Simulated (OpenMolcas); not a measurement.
**Multiconfigurational calculation, with input and output: Co⁴⁺**

Co⁴⁺, among 6 point charges of −2 e at 2.09 Å, trigonal prism (D3h), axial distortion 1.16, whose field is part of the energies. Computed at this level: state-averaged SS-CASPT2, IPEA shift 0.25, imaginary shift 0.1 hartree, closed shells 3s 3p correlated, active space 5 electrons in the shell 3d, basis ANO-RCC-VDZP, DKH2 scalar Hamiltonian, spin-orbit coupling by RASSI with atomic mean-field integrals (OpenMolcas).

### The input
```
&GATEWAY
Coord
1

Co 0.0 0.0 0.0
Basis=ANO-RCC-VDZP
Group=NoSym
NoMove
AngMom=0.0 0.0 0.0
AMFI
XField
6 Angstrom 0
1.751947 0.000000 1.139641 -2.000000
-0.875973 1.517230 1.139641 -2.000000
-0.875973 -1.517230 1.139641 -2.000000
1.751947 0.000000 -1.139641 -2.000000
-0.875973 1.517230 -1.139641 -2.000000
-0.875973 -1.517230 -1.139641 -2.000000
&SEWARD
&RASSCF
FileOrb=start.orb
Symmetry=1
Spin=6
nActEl=5 0 0
Inactive=9
Ras2=5
CIRoot=1 1 1
SDav=1
CIMx=300
Iter=120 100
PrWF=0.3
OrbListing=Nothing
MaxOrb=0
>>> COPY $Project.JobIph JOB001
&RASSCF
FileOrb=start.orb
Symmetry=1
Spin=4
nActEl=5 0 0
Inactive=9
Ras2=5
CIRoot=24 24 1
SDav=24
CIMx=300
Iter=120 100
PrWF=0.3
OrbListing=Nothing
MaxOrb=0
>>> COPY $Project.JobIph JOB002
&RASSCF
FileOrb=start.orb
Symmetry=1
Spin=2
nActEl=5 0 0
Inactive=9
Ras2=5
CIRoot=75 75 1
SDav=75
CIMx=300
Iter=120 100
PrWF=0.3
OrbListing=Nothing
MaxOrb=0
>>> COPY $Project.JobIph JOB003
&RASSI
NrOfJobIphs=3 1 24 75
1
1 2 3 4 5 6 7 8 9 10 11 12 13 14 15 16 17 18 19 20 21 22 23 24
1 2 3 4 5 6 7 8 9 10 11 12 13 14 15 16 17 18 19 20 21 22 23 24 25 26 27
28 29 30 31 32 33 34 35 36 37 38 39 40 41 42 43 44 45 46 47 48 49 50 51
52 53 54 55 56 57 58 59 60 61 62 63 64 65 66 67 68 69 70 71 72 73 74 75
IphNames
JOB001
JOB002
JOB003
EJob
SpinOrbit
DIPRint=1.0
SOCoupling=1000.0
Subsets=2
Property=9
'ANGMOM' 1 'ANGMOM' 2 'ANGMOM' 3 'MLTPL  1' 1 'MLTPL  1' 2 'MLTPL  1' 3
'AMFI' 1 'AMFI' 2 'AMFI' 3
SOProperty=3
'ANGMOM' 1 'ANGMOM' 2 'ANGMOM' 3
>>> COPY JOB001 $Project.JobIph
&CASPT2
Multistate=1 1
Frozen=5
IPEA=0.25
Imaginary=0.1
MaxIter=60
WThr=0.0 0.3 0.05
PrWF=0.5
NoMix
>>> COPY JOB002 $Project.JobIph
&CASPT2
Multistate=24 1 2 3 4 5 6 7 8 9 10 11 12 13 14 15 16 17 18 19 20 21 22
23 24
NoMult
Frozen=5
IPEA=0.25
Imaginary=0.1
MaxIter=60
WThr=0.0 0.3 0.05
PrWF=0.5
NoMix
>>> COPY JOB003 $Project.JobIph
&CASPT2
Multistate=75 1 2 3 4 5 6 7 8 9 10 11 12 13 14 15 16 17 18 19 20 21 22
23 24 25 26 27 28 29 30 31 32 33 34 35 36 37 38 39 40 41 42 43 44 45 46
47 48 49 50 51 52 53 54 55 56 57 58 59 60 61 62 63 64 65 66 67 68 69 70
71 72 73 74 75
NoMult
Frozen=5
IPEA=0.25
Imaginary=0.1
MaxIter=60
WThr=0.0 0.3 0.05
PrWF=0.5
NoMix
```

The file start.orb holds starting orbitals from an earlier step. A driver script formed the levels outside the program, from RASSI's spin-orbit matrix and the CASPT2 energies (for multi-state variants, the effective Hamiltonian), averaged over the components of each term or state. The log and the time are those of the CASPT2 step.

Command:
```bash
OMP_NUM_THREADS=1 MOLCAS_MEM=1689 MOLCAS_PROJECT=a pymolcas a.inp > a.log  # once for each step of the input, in one work folder
```

### Output (extracts)
```
--- CASPT2 ---
Orbital specifications:
      -----------------------

      Symmetry species                           1
                                                 a
      Frozen orbitals                            5
      Inactive orbitals                          4
      Active orbitals                            5
      Secondary orbitals                        20
      Deleted orbitals                           0
      Number of basis functions                 34
Type of calculation                        SS-CASPT2
      Fock operator                              state-specific
      IPEA shift                                 0.25
      Real shift                                 0.00
      Imaginary shift                            0.10
      The input orbitals will be transformed to quasi-canonical
Reference energy:       -1400.1897762503
      E2 (Non-variational):      -0.2483300345
      Shift correction:          -0.0000459625
      E2 (Variational):          -0.2483759970
      Total energy:           -1400.4381522472
      Residual norm:              0.0000008163
      Reference weight:           0.96894
      Contributions to the CASPT2 correlation energy
      Active & Virtual Only:         -0.0451611699
      One Inactive Excited:          -0.1311735299
      Two Inactive Excited:          -0.0719953347
::    CASPT2 Root  1     Total energy:  -1400.43815225
--- CASPT2 ---
Orbital specifications:
      -----------------------

      Symmetry species                           1
                                                 a
      Frozen orbitals                            5
      Inactive orbitals                          4
      Active orbitals                            5
      Secondary orbitals                        20
      Deleted orbitals                           0
      Number of basis functions                 34
Type of calculation                        SS-CASPT2
      Fock operator                              state-specific
      IPEA shift                                 0.25
      Real shift                                 0.00
      Imaginary shift                            0.10
      The input orbitals will be transformed to quasi-canonical
Reference energy:       -1399.9980471440
      E2 (Non-variational):      -0.2585471346
      Shift correction:          -0.0000523097
      E2 (Variational):          -0.2585994443
      Total energy:           -1400.2566465883
      Residual norm:              0.0000004161
      Reference weight:           0.96691
      Contributions to the CASPT2 correlation energy
      Active & Virtual Only:         -0.0477702438
      One Inactive Excited:          -0.1397808041
      Two Inactive Excited:          -0.0709960866
Reference energy:       -1399.9980471426
      E2 (Non-variational):      -0.2585471542
      Shift correction:          -0.0000523101
      E2 (Variational):          -0.2585994642
      Total energy:           -1400.2566466068
      Residual norm:              0.0000004162
      Reference weight:           0.96691
      Contributions to the CASPT2 correlation energy
      Active & Virtual Only:         -0.0477702857
      One Inactive Excited:          -0.1397807806
      Two Inactive Excited:          -0.0709960879
::    CASPT2 Root  1     Total energy:  -1400.25664659
::    CASPT2 Root  2     Total energy:  -1400.25664661
::    CASPT2 Root  3     Total energy:  -1400.25590151
::    CASPT2 Root  4     Total energy:  -1400.25587786
::    CASPT2 Root  5     Total energy:  -1400.25590648
::    CASPT2 Root  6     Total energy:  -1400.25547806
::    CASPT2 Root  7     Total energy:  -1400.25591273
::    CASPT2 Root  8     Total energy:  -1400.25586985
::    CASPT2 Root  9     Total energy:  -1400.25547344
::    CASPT2 Root 10     Total energy:  -1400.23785612
::    CASPT2 Root 11     Total energy:  -1400.23785612
::    CASPT2 Root 12     Total energy:  -1400.23883282
::    CASPT2 Root 13     Total energy:  -1400.22057327
::    CASPT2 Root 14     Total energy:  -1400.22055838
::    CASPT2 Root 15     Total energy:  -1400.21916939
::    CASPT2 Root 16     Total energy:  -1400.21890486
::    CASPT2 Root 17     Total energy:  -1400.21890485
::    CASPT2 Root 18     Total energy:  -1400.14085692
::    CASPT2 Root 19     Total energy:  -1400.14085942
::    CASPT2 Root 20     Total energy:  -1400.14021122
::    CASPT2 Root 21     Total energy:  -1400.14021128
::    CASPT2 Root 22     Total energy:  -1400.14004058
::    CASPT2 Root 23     Total energy:  -1400.14006592
::    CASPT2 Root 24     Total energy:  -1400.13994474
--- CASPT2 ---
Orbital specifications:
      -----------------------

      Symmetry species                           1
                                                 a
      Frozen orbitals                            5
      Inactive orbitals                          4
      Active orbitals                            5
      Secondary orbitals                        20
      Deleted orbitals                           0
      Number of basis functions                 34
Type of calculation                        SS-CASPT2
      Fock operator                              state-specific
      IPEA shift                                 0.25
      Real shift                                 0.00
      Imaginary shift                            0.10
      The input orbitals will be transformed to quasi-canonical
Reference energy:       -1399.9161023126
      E2 (Non-variational):      -0.2566775421
      Shift correction:          -0.0000505306
      E2 (Variational):          -0.2567280727
      Total energy:           -1400.1728303853
      Residual norm:              0.0000001719
      Reference weight:           0.96743
      Contributions to the CASPT2 correlation energy
      Active & Virtual Only:         -0.0448616035
      One Inactive Excited:          -0.1484901963
      Two Inactive Excited:          -0.0633257423
Reference energy:       -1399.9161023126
      E2 (Non-variational):      -0.2566775451
      Shift correction:          -0.0000505306
      E2 (Variational):          -0.2567280757
      Total energy:           -1400.1728303883
      Residual norm:              0.0000001719
      Reference weight:           0.96743
      Contributions to the CASPT2 correlation energy
      Active & Virtual Only:         -0.0448616065
      One Inactive Excited:          -0.1484901964
      Two Inactive Excited:          -0.0633257423
::    CASPT2 Root  1     Total energy:  -1400.17283039
::    CASPT2 Root  2     Total energy:  -1400.17283039
::    CASPT2 Root  3     Total energy:  -1400.17186347
::    CASPT2 Root  4     Total energy:  -1400.17191988
::    CASPT2 Root  5     Total energy:  -1400.17174758
::    CASPT2 Root  6     Total energy:  -1400.17173961
::    CASPT2 Root  7     Total energy:  -1400.17187591
::    CASPT2 Root  8     Total energy:  -1400.17183071
::    CASPT2 Root  9     Total energy:  -1400.17188735
::    CASPT2 Root 10     Total energy:  -1400.17187768
::    CASPT2 Root 11     Total energy:  -1400.17113863
::    CASPT2 Root 12     Total energy:  -1400.17279044
::    CASPT2 Root 13     Total energy:  -1400.17279067
::    CASPT2 Root 14     Total energy:  -1400.15608267
::    CASPT2 Root 15     Total energy:  -1400.15608266
::    CASPT2 Root 16     Total energy:  -1400.15574888
::    CASPT2 Root 17     Total energy:  -1400.15577330
::    CASPT2 Root 18     Total energy:  -1400.15645227
::    CASPT2 Root 19     Total energy:  -1400.14784085
::    CASPT2 Root 20     Total energy:  -1400.14863891
::    CASPT2 Root 21     Total energy:  -1400.14862586
::    CASPT2 Root 22     Total energy:  -1400.14836286
::    CASPT2 Root 23     Total energy:  -1400.14832530
::    CASPT2 Root 24     Total energy:  -1400.14442985
::    CASPT2 Root 25     Total energy:  -1400.14442984
::    CASPT2 Root 26     Total energy:  -1400.12167030
::    CASPT2 Root 27     Total energy:  -1400.12172384
::    CASPT2 Root 28     Total energy:  -1400.12078295
::    CASPT2 Root 29     Total energy:  -1400.12077802
::    CASPT2 Root 30     Total energy:  -1400.12093861
```

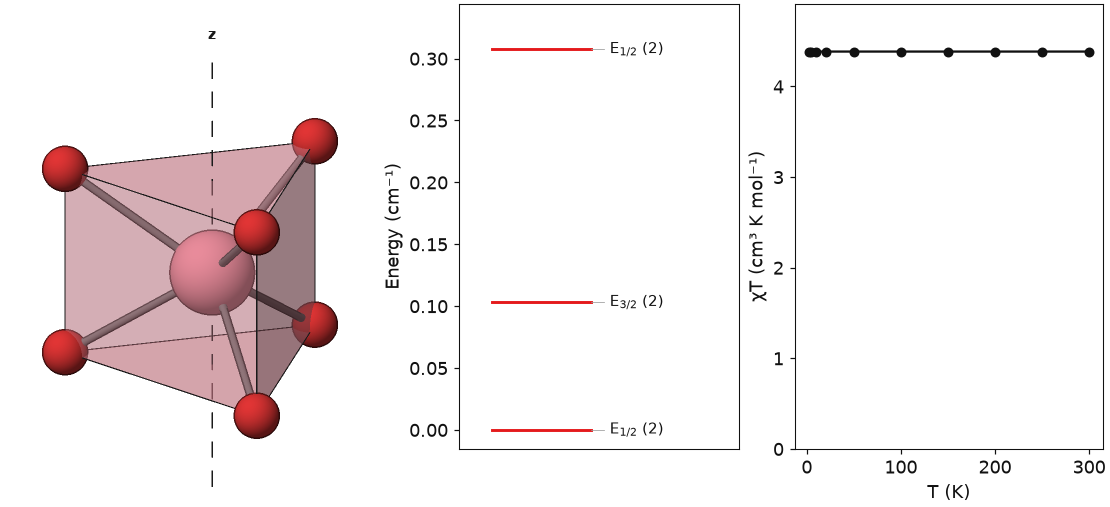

Figure 1. Co⁴⁺ (3d⁵) among 6 point charges of −2 e at 2.09 Å, arranged as: trigonal prism (D3h), axial distortion 1.16, with its levels and susceptibility. Labels give the representation in O, Td, D4 or D3 as the site allows (double group for half-integer spin) where it could be assigned and, in brackets, the degeneracy; spin-free states, where drawn, share the zero of the spin-orbit levels. Powder susceptibility by Van Vleck's formula. The ground level is E₁/₂, a Kramers doublet, 100 % from states of spin multiplicity 6. Its principal g values are 2.00, 6.01 and 6.01, easy-plane. The next level lies at 0.10 cm⁻¹ (E₃/₂). χT is 4.38 cm³ K mol⁻¹ at 2 K and 4.38 at 300 K, an effective moment of 5.92 μB.

### Key numbers

```
                                 quantity                                                                 value
                                  outcome                                                             converged
      energy of the lowest spin-free term                                                   −1400.43815 hartree
    energy of the lowest spin-orbit level                                                   −1400.43841 hartree
                CASPT2 correlation energy                                                       −0.2484 hartree
largest spread among components of a term                                                             20.8 cm⁻¹
                  lowest reference weight                                                                 0.959
                                 hardware  1 thread of Arm Neoverse V1, 24 GiB of memory available, shared host
                                wall time                                                                 8.2 s
```

### Remarks

Caveats: point charges lack covalency, field too small at true ligand charges; small active space favours high spin, ground spin may be wrong.
